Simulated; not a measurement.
# C₄H₇NO: one molecule under many settings, part 2 of 2

Gaussian basis; the settings change from run to run. Earlier steps stand in the parts before.

**7. B2PLYP/def2-mTZVP**

This run has atoms shaken by 0.15 Å, density fitting with cc-pVTZ-jkfit.

Contents of in.yaml:

```yaml
crystal:
  periodic: [false, false, false]
  atoms:
    - {symbol: C, position_ang: [0.608406, -1.994049, 0.015925]}
    - {symbol: C, position_ang: [0.630111, -1.081874, -0.031371]}
    - {symbol: C, position_ang: [0.428175, 0.600216, -0.181342]}
    - {symbol: N, position_ang: [1.518658, 1.451897, -0.285739]}
    - {symbol: O, position_ang: [-0.775670, 1.493510, -0.144130]}
    - {symbol: C, position_ang: [-1.751757, 0.717327, -0.153029]}
    - {symbol: H, position_ang: [0.478441, -2.567922, 0.914383]}
    - {symbol: H, position_ang: [0.750269, -2.770183, -0.526975]}
    - {symbol: H, position_ang: [2.664192, 1.003700, 0.177221]}
    - {symbol: H, position_ang: [1.640060, 2.179114, 0.434237]}
    - {symbol: H, position_ang: [-2.441054, 1.381849, -0.515230]}
    - {symbol: H, position_ang: [-1.412559, -0.290397, -0.880764]}
    - {symbol: H, position_ang: [-1.960973, -0.064177, 0.700084]}
basis:
  gaussian: {orbitals: def2-mTZVP, fitting: {mean_field: cc-pVTZ-jkfit}}
hamiltonian: {xc: {name: B2PLYP}}
output: {forces: true}
```

Started as:

```sh
> dft run in.yaml --threads 4 --pin off --events-out ev --progress --plain --max-ram 10444MiB
```

The log of the run (excerpt; [...] marks lines left out):

```text
Functional definition: B2PLYP
  name "B2PLYP"
  cite "Grimme, J. Chem. Phys. 124, 034108 (2006) doi:10.1063/1.2148954"
  cite "Becke, Phys. Rev. A 38, 3098 (1988) doi:10.1103/PhysRevA.38.3098"
  cite "Lee, Yang & Parr, Phys. Rev. B 37, 785 (1988) doi:10.1103/PhysRevB.37.785"
[...]
684 factors; integrals over basis functions are off by at most 1.9e-1 eV
[...]
mean field -7764.16226509 eV, -285.3277005039 hartree, gradient 9.6e-6 eV, S^2 0.000000; 0 other end points of the search recorded, 0 dependent functions left out; unrestricted orbitals would lower it
6 core orbitals not correlated: weight in the atoms' cores, before any rotation towards them, 1.000 or more for the frozen orbitals, at most 0.000 for the correlated occupied ones
reference -7764.16245017 eV, -285.3277073054 hartree; 17, 17 occupied and 117, 117 virtual orbitals, 684 factors
[...]
Atom 3 at     1.518658     1.451897    -0.285739 Å, force     6.356267    -0.903269     2.203799 eV/Å
Atom 4 at    -0.775670     1.493510    -0.144130 Å, force    10.534084     0.727599     1.172633 eV/Å
Atom 5 at    -1.751757     0.717327    -0.153029 Å, force    -4.367976    -9.922055    -1.190386 eV/Å
Atom 6 at     0.478441    -2.567922     0.914383 Å, force    -0.237596    -0.877746     2.345390 eV/Å
Atom 7 at     0.750269    -2.770183    -0.526975 Å, force     0.774969    -5.110146    -4.954652 eV/Å
Atom 8 at     2.664192     1.003700     0.177221 Å, force    -4.333260     0.459844    -2.333873 eV/Å
Atom 9 at     1.640060     2.179114     0.434237 Å, force    -1.674080     0.376040    -0.246661 eV/Å
Atom 10 at    -2.441054     1.381849    -0.515230 Å, force    -3.734874     0.081429    -0.692493 eV/Å
Atom 11 at    -1.412559    -0.290397    -0.880764 Å, force    -1.984206     2.688859     0.380937 eV/Å
Atom 12 at    -1.960973    -0.064177     0.700084 Å, force    -0.125277     2.473299    -0.162305 eV/Å
Dipole moment:     0.253865    -0.259386     0.348705 e Å
```

Wall time 4.1 s (4 threads of Arm Neoverse V2, shared host).

Largest force 91.957 eV/Å, dipole 2.42 D.

**8. RPA/x2c-TZVPPall**

Set apart from the defaults: charge +1, multiplicity 2, atoms shaken by 0.03 Å, high accuracy.

Contents of in.yaml:

```yaml
crystal:
  periodic: [false, false, false]
  atoms:
    - {symbol: C, position_ang: [0.605019, -2.096981, 0.170299]}
    - {symbol: C, position_ang: [0.530579, -0.788502, 0.092032]}
    - {symbol: C, position_ang: [0.515636, 0.447571, -0.100474]}
    - {symbol: N, position_ang: [1.663473, 1.308809, -0.120212]}
    - {symbol: O, position_ang: [-0.546966, 1.285979, -0.214709]}
    - {symbol: C, position_ang: [-1.767821, 0.671412, -0.184916]}
    - {symbol: H, position_ang: [0.470806, -2.609413, 1.077727]}
    - {symbol: H, position_ang: [0.684994, -2.707060, -0.759497]}
    - {symbol: H, position_ang: [2.562805, 0.827618, 0.135183]}
    - {symbol: H, position_ang: [1.585753, 2.155713, 0.427642]}
    - {symbol: H, position_ang: [-2.589535, 1.415921, -0.225924]}
    - {symbol: H, position_ang: [-1.826873, -0.105392, -0.957180]}
    - {symbol: H, position_ang: [-1.911397, 0.157439, 0.770022]}
basis:
  gaussian: {orbitals: x2c-TZVPPall}
total_charge: 1
magnetization: {spin_polarized: true, initial_magnetization: 1}
hamiltonian: {xc: {name: PBE}}
correlation: {method: rpa}
accuracy: high
```

Same command.

The log of the run (excerpt; [...] marks lines left out):

```text
Functional definition: PBE
  name "PBE"
  cite "Perdew, Burke & Ernzerhof, Phys. Rev. Lett. 77, 3865 (1996) doi:10.1103/PhysRevLett.77.3865"
  parent pbe
[...]
5095 factors; integrals over basis functions are off by at most 3.4e-8 eV
[...]
mean field -7786.21602956 eV, -286.1381613994 hartree, gradient 3.5e-8 eV, S^2 0.754737; 3 other end points of the search recorded, 0 dependent functions left out
6 core orbitals not correlated: weight in the atoms' cores, before any rotation towards them, 1.000 or more for the frozen orbitals, at most 0.000 for the correlated occupied ones
reference -7746.12506696 eV, -284.6648456985 hartree; 17, 16 occupied and 261, 262 virtual orbitals, 5095 factors
Total energy: -7793.00797892 eV, -286.3877609346 hartree
Relativity: scalar
```

Wall time 69 s (4 threads of Arm Neoverse V2, shared host); peak memory 3.7 GiB.

⟨S²⟩ 0.755.

**9. PBE/cc-pVTZ-DK**

Options: atoms shaken by 0.03 Å, density fitting with def2-universal-jkfit, D3(BJ) dispersion.

Contents of in.yaml:

```yaml
crystal:
  periodic: [false, false, false]
  atoms:
    - {symbol: C, position_ang: [0.506106, -2.056624, 0.095758]}
    - {symbol: C, position_ang: [0.532685, -0.781037, 0.113392]}
    - {symbol: C, position_ang: [0.600122, 0.500381, -0.103504]}
    - {symbol: N, position_ang: [1.723339, 1.327821, -0.069677]}
    - {symbol: O, position_ang: [-0.542208, 1.291684, -0.225631]}
    - {symbol: C, position_ang: [-1.837735, 0.667614, -0.140220]}
    - {symbol: H, position_ang: [0.393261, -2.637857, 1.080686]}
    - {symbol: H, position_ang: [0.704471, -2.688907, -0.796495]}
    - {symbol: H, position_ang: [2.508050, 0.808821, 0.142150]}
    - {symbol: H, position_ang: [1.620696, 2.139199, 0.386262]}
    - {symbol: H, position_ang: [-2.622348, 1.405094, -0.274001]}
    - {symbol: H, position_ang: [-1.802605, -0.088714, -1.016734]}
    - {symbol: H, position_ang: [-1.945930, 0.141508, 0.777410]}
basis:
  gaussian: {orbitals: cc-pVTZ-DK, fitting: {mean_field: def2-universal-jkfit}}
hamiltonian: {xc: {name: PBE}, dispersion: d3bj}
output: {forces: true}
```

Launched as before.

The log of the run (excerpt; [...] marks lines left out):

```text
Functional definition: PBE
  name "PBE"
  cite "Perdew, Burke & Ernzerhof, Phys. Rev. Lett. 77, 3865 (1996) doi:10.1103/PhysRevLett.77.3865"
  parent pbe
[...]
580 factors; integrals over basis functions are off by at most 9.8e-1 eV
[...]
mean field -7793.63100491 eV, -286.4106567176 hartree, gradient 7.1e-5 eV, S^2 0.000000; 0 other end points of the search recorded, 0 dependent functions left out
[...]
reference -7793.63104941 eV, -286.4106583529 hartree; 23, 23 occupied and 255, 255 virtual orbitals, 580 factors
Total energy: -7793.88522618 eV, -286.4199991770 hartree
Relativity: scalar
Atom 0 at     0.506106    -2.056624     0.095758 Å, force     0.219419    -3.144582     1.141343 eV/Å
Atom 1 at     0.532685    -0.781037     0.113392 Å, force     0.213325     0.724317    -0.184074 eV/Å
Atom 2 at     0.600122     0.500381    -0.103504 Å, force    -1.335271     1.981871     0.520648 eV/Å
Atom 3 at     1.723339     1.327821    -0.069677 Å, force    -1.473513    -3.073829    -3.101741 eV/Å
Atom 4 at    -0.542208     1.291684    -0.225631 Å, force     0.106557     0.865796     0.128995 eV/Å
Atom 5 at    -1.837735     0.667614    -0.140220 Å, force     1.647144    -1.303081    -2.579029 eV/Å
Atom 6 at     0.393261    -2.637857     1.080686 Å, force     0.009783     0.496700    -1.227759 eV/Å
Atom 7 at     0.704471    -2.688907    -0.796495 Å, force    -0.203540     0.259188     0.279025 eV/Å
Atom 8 at     2.508050     0.808821     0.142150 Å, force     2.262744    -1.027954     0.599217 eV/Å
Atom 9 at     1.620696     2.139199     0.386262 Å, force    -0.548325     3.721176     2.240647 eV/Å
Atom 10 at    -2.622348     1.405094    -0.274001 Å, force     0.068739     0.385120    -0.122862 eV/Å
Atom 11 at    -1.802605    -0.088714    -1.016734 Å, force    -0.797216     0.757099     1.209131 eV/Å
Atom 12 at    -1.945930     0.141508     0.777410 Å, force    -0.169845    -0.641821     1.096459 eV/Å
Dipole moment:     0.005987     0.038652     0.189345 e Å
```

It took 2.3 s on 4 threads of Arm Neoverse V2, shared host.

Largest force 4.609 eV/Å, dipole 0.93 D.

**10. CAM-B3LYP/6-31++G****

This run has unrestricted orbitals, finite nuclei.

Contents of in.yaml:

```yaml
crystal:
  periodic: [false, false, false]
  atoms:
    - {symbol: C, position_ang: [0.555454, -2.081513, 0.134133]}
    - {symbol: C, position_ang: [0.526919, -0.779211, 0.101194]}
    - {symbol: C, position_ang: [0.556273, 0.526452, -0.059236]}
    - {symbol: N, position_ang: [1.709223, 1.302475, -0.117889]}
    - {symbol: O, position_ang: [-0.537992, 1.309030, -0.216731]}
    - {symbol: C, position_ang: [-1.777413, 0.638739, -0.176802]}
    - {symbol: H, position_ang: [0.443976, -2.640614, 1.062479]}
    - {symbol: H, position_ang: [0.691976, -2.680497, -0.766475]}
    - {symbol: H, position_ang: [2.536664, 0.786359, 0.136612]}
    - {symbol: H, position_ang: [1.622704, 2.153205, 0.422418]}
    - {symbol: H, position_ang: [-2.543689, 1.404998, -0.280255]}
    - {symbol: H, position_ang: [-1.859705, -0.081412, -0.996365]}
    - {symbol: H, position_ang: [-1.903888, 0.107291, 0.771815]}
basis:
  gaussian: {orbitals: "6-31++G**", nuclear_model: gaussian}
magnetization: {spin_polarized: true, initial_magnetization: 0}
hamiltonian: {xc: {name: CAM-B3LYP}}
output: {forces: true}
```

Launched as before.

The log of the run (excerpt; [...] marks lines left out):

```text
Functional definition: CAM-B3LYP
  name "CAM-B3LYP"
  cite "Yanai, Tew & Handy, Chem. Phys. Lett. 393, 51 (2004) doi:10.1016/j.cplett.2004.06.011"
  cite "Iikura, Tsuneda, Yanai & Hirao, J. Chem. Phys. 115, 3540 (2001) doi:10.1063/1.1383587"
  cite "Becke, Phys. Rev. A 38, 3098 (1988) doi:10.1103/PhysRevA.38.3098"
  cite "Lee, Yang & Parr, Phys. Rev. B 37, 785 (1988) doi:10.1103/PhysRevB.37.785"
  cite "Vosko, Wilk & Nusair, Can. J. Phys. 58, 1200 (1980) doi:10.1139/p80-159"
[...]
  # Exact exchange under (alpha + beta erf(omega r))/r, Becke's under what is left of 1/r.
[...]
1410 factors; integrals over basis functions are off by at most 1.2e-3 eV
436 factors; integrals over basis functions are off by at most 2.0e-5 eV
[...]
mean field -7793.65186917 eV, -286.4114234652 hartree, gradient 8.1e-5 eV, S^2 0.000000; 0 other end points of the search recorded, 0 dependent functions left out
[...]
Atom 3 at     1.709223     1.302475    -0.117889 Å, force     0.164954     0.111714     0.019072 eV/Å
Atom 4 at    -0.537992     1.309030    -0.216731 Å, force    -0.068560     0.190648    -0.028805 eV/Å
Atom 5 at    -1.777413     0.638739    -0.176802 Å, force    -0.292610    -0.048787     0.001033 eV/Å
Atom 6 at     0.443976    -2.640614     1.062479 Å, force     0.005559    -0.010768     0.021390 eV/Å
Atom 7 at     0.691976    -2.680497    -0.766475 Å, force    -0.003933    -0.011985    -0.022041 eV/Å
Atom 8 at     2.536664     0.786359     0.136612 Å, force     0.144359    -0.041368    -0.000237 eV/Å
Atom 9 at     1.622704     2.153205     0.422418 Å, force     0.005297     0.129263     0.016932 eV/Å
Atom 10 at    -2.543689     1.404998    -0.280255 Å, force    -0.026463     0.026142    -0.005500 eV/Å
Atom 11 at    -1.859705    -0.081412    -0.996365 Å, force     0.001521    -0.003912    -0.033003 eV/Å
Atom 12 at    -1.903888     0.107291     0.771815 Å, force    -0.004916     0.001656     0.033101 eV/Å
Dipole moment:    -0.062016    -0.080906     0.238008 e Å
```

It took 4.3 s on 4 threads of Arm Neoverse V2, shared host; peak memory 0.62 GiB.

Largest force 0.342 eV/Å, dipole 1.24 D, ⟨S²⟩ 0.000.

**11. All runs side by side**

```csv
level,charge,multiplicity,geometry,functions,energy (eV),time
wB97/aug-cc-pVTZ,0,1,relaxed,437,-7798.348,64 s
B97/STO-3G,0,1,shaken,37,-7694.249,3.7 s
PBEsol/ANO-RCC-VTZP,1,2,scaled,278,-7743.599,15 s
LC-wPBE/x2c-TZVPPall,1,2,relaxed,284,-7790.956,17 s
B2GP-PLYP/def2-SVP,0,1,scaled,119,-7780.164,1.8 s
B2PLYP/def2-mTZVP,0,1,shaken,140,-7772.832,4.1 s
RPA/x2c-TZVPPall,1,2,shaken,284,-7793.008,69 s
PBE/cc-pVTZ-DK,0,1,shaken,278,-7793.885,2.3 s
CAM-B3LYP/6-31++G**,0,1,relaxed,156,-7793.652,4.3 s
```

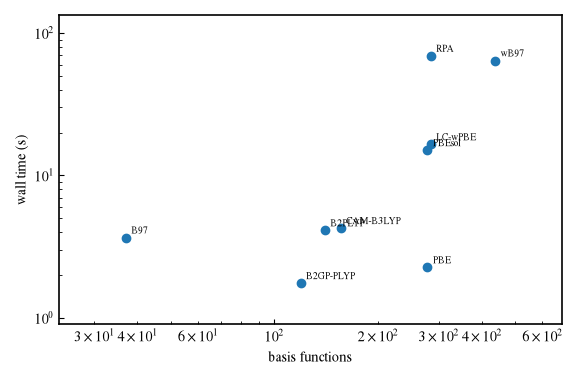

Wall time against the number of basis functions (shared host).

**12. Results**

What follows sums up all 2 parts.

```
                                         quantity                      value
                                             runs                          9
                                         quickest  B2GP-PLYP/def2-SVP, 1.8 s
                                          slowest     RPA/x2c-TZVPPall, 69 s
spread of total energies, same state and geometry                     4.7 eV
                  dipole, same state and geometry             1.11 to 1.24 D
```

What this shows: RPA/x2c-TZVPPall took 39 times as long as B2GP-PLYP/def2-SVP. The jobs differ in tasks and options as well as level. The totals spread over 5 eV; they can't be compared across methods or bases. At the PBE0-D4/def2-TZVP geometry and in the same state, the sound runs without point charges leave forces up to 0.37 eV/Å (wB97/aug-cc-pVTZ), against 92.0 eV/Å where the atoms were moved.
